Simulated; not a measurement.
## Molecular dynamics of C₄HF₅ (part 1 of 2)

System: C₄HF₅.
Method: RKS r2SCAN-d4/def2-SVP.

The geometry comes from this level: PBE0-D4/def2-TZVP. Figures and captions count atoms from 1; the log counts them from 0 in places.

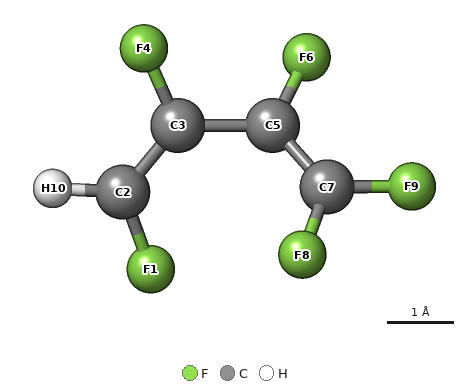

Figure 1. The structure as given in the input (ball-and-stick view, seen on its broad side; atoms are numbered from 1 in the order of the input). Bond lengths as drawn: C–C 1.33 to 1.45 Å, C–F 1.30 to 1.34 Å and C–H 1.08 Å.

## Summary

| quantity | value |
| --- | --- |
| outcome | finished |
| mean temperature over the second half | 207 K |
| trajectory | 20 steps, 40 fs |
| ensemble | nvt_langevin |
| temperature in the input | 300 K |
| time step | 2 fs |
| potential energy (last step) | −17724.1895 eV |
| mean-field energy (last step) | −17724.1306 eV |
| dispersion energy (last step) | −0.0590 eV |
| SCF solution under orbital rotations (last step) | stable |
| largest force (length of the vector) (last step) | 1.796 eV/Å |
| dipole moment (last step) | 1.44 D |
| hardware | 4 threads of Arm Neoverse V1, 23 GiB of memory available, shared host |
| wall time | 65 s (CPU time 4.2 min) |
| peak memory | 0.21 GiB |

So short a trajectory is not equilibrated. The logged temperature at the start can lie below the typed one, since it is counted over all degrees of freedom. The mean temperature stays far from the 300 K of the thermostat over the second half: the run isn't equilibrated.

## The input
```yaml
crystal:
  periodic: [false, false, false]
  atoms:
    - {symbol: F, position_ang: [0.388236, 1.998672, 0.420976]}
    - {symbol: C, position_ang: [-0.216573, 1.495195, -0.647950]}
    - {symbol: C, position_ang: [-0.565953, 0.216497, -0.711126]}
    - {symbol: F, position_ang: [-1.226017, -0.203957, -1.800337]}
    - {symbol: C, position_ang: [-0.324201, -0.810209, 0.280063]}
    - {symbol: F, position_ang: [-1.368015, -1.586527, 0.595422]}
    - {symbol: C, position_ang: [0.838170, -1.037665, 0.882817]}
    - {symbol: F, position_ang: [1.937668, -0.384713, 0.624370]}
    - {symbol: F, position_ang: [1.009966, -1.941624, 1.807020]}
    - {symbol: H, position_ang: [-0.390081, 2.203033, -1.448354]}
basis:
  gaussian: {orbitals: def2-SVP}
hamiltonian: {xc: {name: r2SCAN}, dispersion: d4}
md: {timestep: 2 fs, n_steps: 20, ensemble: nvt_langevin, temperature: 300, initial_velocities: maxwell_boltzmann, friction: 0.01, seed: 907}
```

Command:
```bash
dft run in.yaml --threads 4 --pin off --events-out ev --progress --plain --max-ram 11315MiB
```

## Output
```
Functional definition: r2SCAN
  name "r2SCAN"
  cite "Furness, Kaplan, Ning, Perdew & Sun, J. Phys. Chem. Lett. 11, 8208 (2020) doi:10.1021/acs.jpclett.0c02405"
  cite "Furness, Kaplan, Ning, Perdew & Sun, J. Phys. Chem. Lett. 11, 9248 (2020) doi:10.1021/acs.jpclett.0c03077"
  parent r2scan
  parameter k0 = 0.174
  parameter k1 = 0.065
  parameter a1 = 4.9479
  exchange = r2scan_x(k0 = k0, k1 = k1, a1 = a1)
  correlation = r2scan_c
1430 factors; their error is unknown
mean field evaluation 1: about -17721.1299 eV, gradient 3.9e1 eV
mean field evaluation 2: about -17719.4125 eV, gradient 4.6e1 eV
mean field evaluation 4: about -17724.3363 eV, gradient 2.9e0 eV
mean field evaluation 8: about -17724.3661 eV, gradient 2.2e-1 eV
mean field evaluation 16: about -17724.2571 eV, gradient 9.0e-4 eV
mean field -17724.25712961 eV, -651.3544355803 hartree, gradient 6.0e-6 eV, S^2 0.000000; 0 other end points of the search recorded, 0 dependent functions left out
the calculation of the forces begins
reference -17724.25713502 eV, -651.3544357790 hartree; 35, 35 occupied and 96, 96 virtual orbitals, 1430 factors
md step     0: t =     0.00 fs  T =   270.0 K  F+E_penalty+E_count = -17724.31587022 eV  E_kin = 0.349002 eV  (32 SCF iters)
these checks for a lower state are left out or cut short: starts, cluster_reference, orbital_swaps, neighbouring_geometries, increment
1430 factors; their error is unknown
mean field -17724.22571927 eV, -651.3532812713 hartree, gradient 2.2e-5 eV, S^2 0.000000; 0 other end points of the search recorded, 0 dependent functions left out
[... from here on the field's lines of each further geometry are left out, up to the last ...]
md step     1: t =     2.00 fs  T =   244.5 K  F+E_penalty+E_count = -17724.28440360 eV  E_kin = 0.315980 eV  (32 SCF iters, 3 dispersion substeps)
md step     2: t =     4.00 fs  T =   178.9 K  F+E_penalty+E_count = -17724.20462244 eV  E_kin = 0.231278 eV  (32 SCF iters, 3 dispersion substeps)
md step     3: t =     6.00 fs  T =   144.3 K  F+E_penalty+E_count = -17724.17239971 eV  E_kin = 0.186530 eV  (33 SCF iters, 3 dispersion substeps)
md step     4: t =     8.00 fs  T =   157.1 K  F+E_penalty+E_count = -17724.19385346 eV  E_kin = 0.203006 eV  (32 SCF iters, 3 dispersion substeps)
md step     5: t =    10.00 fs  T =   178.7 K  F+E_penalty+E_count = -17724.23581975 eV  E_kin = 0.231049 eV  (32 SCF iters, 3 dispersion substeps)
md step     6: t =    12.00 fs  T =   188.0 K  F+E_penalty+E_count = -17724.23246430 eV  E_kin = 0.243013 eV  (32 SCF iters, 3 dispersion substeps)
md step     7: t =    14.00 fs  T =   158.4 K  F+E_penalty+E_count = -17724.19746832 eV  E_kin = 0.204747 eV  (32 SCF iters, 3 dispersion substeps)
md step     8: t =    16.00 fs  T =   169.0 K  F+E_penalty+E_count = -17724.16132200 eV  E_kin = 0.218506 eV  (32 SCF iters, 3 dispersion substeps)
md step     9: t =    18.00 fs  T =   205.3 K  F+E_penalty+E_count = -17724.14241235 eV  E_kin = 0.265329 eV  (32 SCF iters, 3 dispersion substeps)
md step    10: t =    20.00 fs  T =   197.9 K  F+E_penalty+E_count = -17724.11800803 eV  E_kin = 0.255835 eV  (32 SCF iters, 3 dispersion substeps)
md step    11: t =    22.00 fs  T =   184.8 K  F+E_penalty+E_count = -17724.09236290 eV  E_kin = 0.238855 eV  (31 SCF iters, 3 dispersion substeps)
md step    12: t =    24.00 fs  T =   201.7 K  F+E_penalty+E_count = -17724.12469621 eV  E_kin = 0.260716 eV  (32 SCF iters, 3 dispersion substeps)
md step    13: t =    26.00 fs  T =   212.9 K  F+E_penalty+E_count = -17724.16496661 eV  E_kin = 0.275234 eV  (32 SCF iters, 3 dispersion substeps)
md step    14: t =    28.00 fs  T =   253.8 K  F+E_penalty+E_count = -17724.22765999 eV  E_kin = 0.328087 eV  (32 SCF iters, 3 dispersion substeps)
md step    15: t =    30.00 fs  T =   232.8 K  F+E_penalty+E_count = -17724.21145025 eV  E_kin = 0.300945 eV  (32 SCF iters, 3 dispersion substeps)
md step    16: t =    32.00 fs  T =   214.9 K  F+E_penalty+E_count = -17724.12869002 eV  E_kin = 0.277760 eV  (32 SCF iters, 3 dispersion substeps)
md step    17: t =    34.00 fs  T =   151.8 K  F+E_penalty+E_count = -17724.06045085 eV  E_kin = 0.196181 eV  (31 SCF iters, 3 dispersion substeps)
md step    18: t =    36.00 fs  T =   151.1 K  F+E_penalty+E_count = -17724.04329351 eV  E_kin = 0.195258 eV  (33 SCF iters, 3 dispersion substeps)
md step    19: t =    38.00 fs  T =   217.9 K  F+E_penalty+E_count = -17724.13978630 eV  E_kin = 0.281594 eV  (33 SCF iters, 3 dispersion substeps)
the calculation of the forces begins
reference -17724.13056343 eV, -651.3497843588 hartree; 35, 35 occupied and 96, 96 virtual orbitals, 1430 factors
1430 factors; their error is unknown
mean field evaluation 192: about -17724.2264 eV, gradient 5.2e-1 eV
mean field -17724.13055803 eV, -651.3497841604 hartree, gradient 2.0e-5 eV, S^2 0.000000; 1 other end points of the search recorded, 0 dependent functions left out
the calculation of the forces begins
reference -17724.13056343 eV, -651.3497843588 hartree; 35, 35 occupied and 96, 96 virtual orbitals, 1430 factors
md step    20: t =    40.00 fs  T =   258.9 K  F+E_penalty+E_count = -17724.18953251 eV  E_kin = 0.334694 eV  (32 SCF iters, 3 dispersion substeps)
```

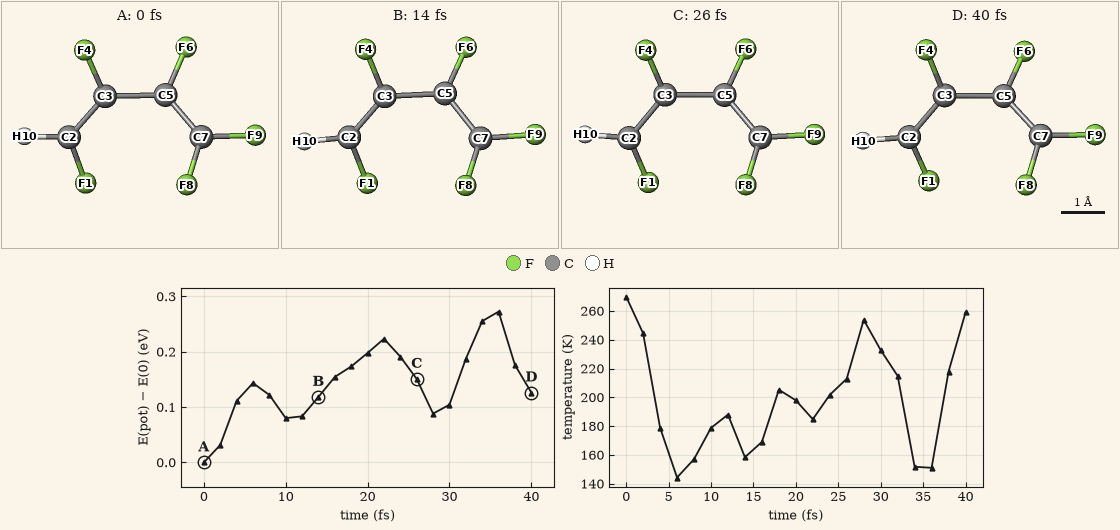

Figure 2. Frames of the molecular dynamics (ball-and-stick, seen on its broad side) above the curves, on which the letters mark them. The trajectory kept here has 21 frames over 40 fs. The temperature starts at 270 K, ranges from 144 to 270 K and averages 207 K over the second half. The potential energy ends 0.126 eV above its first value. After an unweighted best fit of the last frame on the first, the root-mean-square displacement is 0.09 Å, and F6 has moved furthest (0.18 Å).

```
Total energy: -17724.18953791 eV, -651.3519516310 hartree
Atom 0 at     0.239939     1.926986     0.597961 Å, force     0.070939     0.091037     0.372593 eV/Å
Atom 1 at    -0.305299     1.552728    -0.548294 Å, force    -0.124826     0.792437    -1.273755 eV/Å
Atom 2 at    -0.610371     0.261254    -0.756821 Å, force    -0.092323     0.420195    -0.497744 eV/Å
Atom 3 at    -1.168532    -0.164271    -1.919068 Å, force     0.166387     0.406933     0.562558 eV/Å
Atom 4 at    -0.375534    -0.753870     0.231832 Å, force    -0.393172    -0.240588    -0.306496 eV/Å
Atom 5 at    -1.416340    -1.491633     0.595289 Å, force    -0.771789    -0.638038     0.012309 eV/Å
Atom 6 at     0.801373    -1.070424     0.752039 Å, force     1.202169    -0.083752     1.331927 eV/Å
Atom 7 at     1.884011    -0.346914     0.611841 Å, force     0.178746    -0.030974    -0.421763 eV/Å
Atom 8 at     0.985451    -2.021720     1.649693 Å, force    -0.237787     0.187602    -0.339195 eV/Å
Atom 9 at    -0.412849     2.396130    -1.287070 Å, force     0.001656    -0.904851     0.559564 eV/Å
Dipole moment:     0.088962     0.258891    -0.124594 e Å
```

## Trajectory as extended XYZ (Å, eV, eV/Å), 21 frames, from step=0 to step=20
```
10
Properties=species:S:1:pos:R:3:forces:R:3 step=0 time_fs=0.0 energy=-17724.31587 temperature=270.0
F     0.3882    1.9987    0.4210    0.1411   0.0249   0.2048
C    -0.2166    1.4952   -0.6480    0.2383   0.6064   0.2080
C    -0.5660    0.2165   -0.7111   -0.1532  -0.7153  -0.1345
F    -1.2260   -0.2040   -1.8003   -0.1533  -0.0829  -0.1448
C    -0.3242   -0.8102    0.2801   -0.6045   0.2202  -0.2733
F    -1.3680   -1.5865    0.5954   -0.1927  -0.1824   0.0220
C     0.8382   -1.0377    0.8828    0.5559  -0.1406   0.3194
F     1.9377   -0.3847    0.6244    0.2486   0.2527  -0.1105
F     1.0100   -1.9416    1.8070   -0.0054  -0.2309   0.2248
H    -0.3901    2.2030   -1.4484   -0.0750   0.2479  -0.3159
10
Properties=species:S:1:pos:R:3:forces:R:3 step=1 time_fs=2.0 energy=-17724.28440 temperature=244.5
F     0.3774    1.9947    0.4284    0.5023   0.3542   0.8652
C    -0.2120    1.5150   -0.6351   -0.6521  -0.8394  -1.1982
C    -0.5683    0.2066   -0.7150    0.2730   0.8335  -0.0340
F    -1.2211   -0.2094   -1.8114   -0.0696  -0.0201  -0.0273
C    -0.3267   -0.8242    0.2803   -0.8994   0.8132  -0.7627
F    -1.3709   -1.5839    0.6029   -0.3802  -0.4154   0.0998
C     0.8277   -1.0296    0.8870    1.6491  -0.1463   0.4316
F     1.9455   -0.3779    0.6223   -0.4015  -0.0181  -0.0211
F     1.0129   -1.9445    1.7978   -0.0275  -0.1933   0.2965
H    -0.3665    2.2413   -1.4590    0.0058  -0.3683   0.3502
10
Properties=species:S:1:pos:R:3:forces:R:3 step=2 time_fs=4.0 energy=-17724.20462 temperature=178.9
F     0.3670    1.9907    0.4375    0.8023   0.6102   1.4445
C    -0.2084    1.5309   -0.6243   -1.1895  -2.0843  -1.9413
C    -0.5695    0.2007   -0.7188    0.4932   1.7397   0.0452
F    -1.2171   -0.2136   -1.8211    0.0045   0.0557   0.0685
C    -0.3323   -0.8348    0.2788   -0.7189   1.2465  -0.9503
F    -1.3744   -1.5806    0.6107   -0.5747  -0.6156   0.1572
C     0.8215   -1.0223    0.8914    2.1003  -0.1164   0.3318
F     1.9518   -0.3703    0.6188   -0.8638  -0.2268   0.0674
F     1.0158   -1.9482    1.7892   -0.0181  -0.1399   0.3472
H    -0.3399    2.2630   -1.4528   -0.0354  -0.4691   0.4297
10
Properties=species:S:1:pos:R:3:forces:R:3 step=3 time_fs=6.0 energy=-17724.17240 temperature=144.3
F     0.3577    1.9878    0.4494    0.8881   0.6696   1.6540
C    -0.2071    1.5388   -0.6181   -1.2670  -2.8748  -1.7637
C    -0.5674    0.2000   -0.7225    0.4559   1.9405   0.0614
F    -1.2121   -0.2176   -1.8289    0.0690   0.1513   0.1368
C    -0.3405   -0.8413    0.2748    0.0747   1.4791  -0.7383
F    -1.3776   -1.5776    0.6176   -0.7475  -0.7476   0.1787
C     0.8223   -1.0163    0.8958    1.6743  -0.0415  -0.0555
F     1.9554   -0.3622    0.6144   -1.0600  -0.3536   0.1486
F     1.0176   -1.9527    1.7818    0.0465  -0.0944   0.3911
H    -0.3191    2.2675   -1.4298   -0.1340  -0.1285  -0.0131
10
Properties=species:S:1:pos:R:3:forces:R:3 step=4 time_fs=8.0 energy=-17724.19385 temperature=157.1
F     0.3494    1.9867    0.4645    0.6797   0.4634   1.3165
C    -0.2098    1.5359   -0.6169   -0.9163  -2.6906  -1.0368
C    -0.5653    0.2036   -0.7254    0.2337   1.5344  -0.0244
F    -1.2069   -0.2225   -1.8345    0.1152   0.2583   0.1731
C    -0.3487   -0.8429    0.2669    0.9803   1.4244  -0.2009
F    -1.3830   -1.5753    0.6225   -0.7425  -0.7226   0.1283
C     0.8272   -1.0108    0.9000    0.7627   0.0726  -0.6055
F     1.9558   -0.3547    0.6108   -1.0401  -0.3986   0.2077
F     1.0183   -1.9561    1.7744    0.1332  -0.1007   0.4600
H    -0.3065    2.2680   -1.4085   -0.2058   0.1592  -0.4180
10
Properties=species:S:1:pos:R:3:forces:R:3 step=5 time_fs=10.0 energy=-17724.23582 temperature=178.7
F     0.3431    1.9869    0.4814    0.2806   0.0714   0.6058
C    -0.2175    1.5244   -0.6187   -0.2984  -1.2027  -0.4388
C    -0.5641    0.2111   -0.7285   -0.1396   0.5125  -0.1699
F    -1.2024   -0.2278   -1.8401    0.1701   0.3821   0.2264
C    -0.3536   -0.8408    0.2570    1.3988   1.1432   0.3746
F    -1.3918   -1.5746    0.6263   -0.4426  -0.4748  -0.0235
C     0.8318   -1.0054    0.9018   -0.0312   0.0604  -0.9728
F     1.9536   -0.3488    0.6086   -0.9132  -0.3827   0.2357
F     1.0181   -1.9602    1.7666    0.1843  -0.0467   0.4507
H    -0.3033    2.2777   -1.3999   -0.2087  -0.0627  -0.2881
```
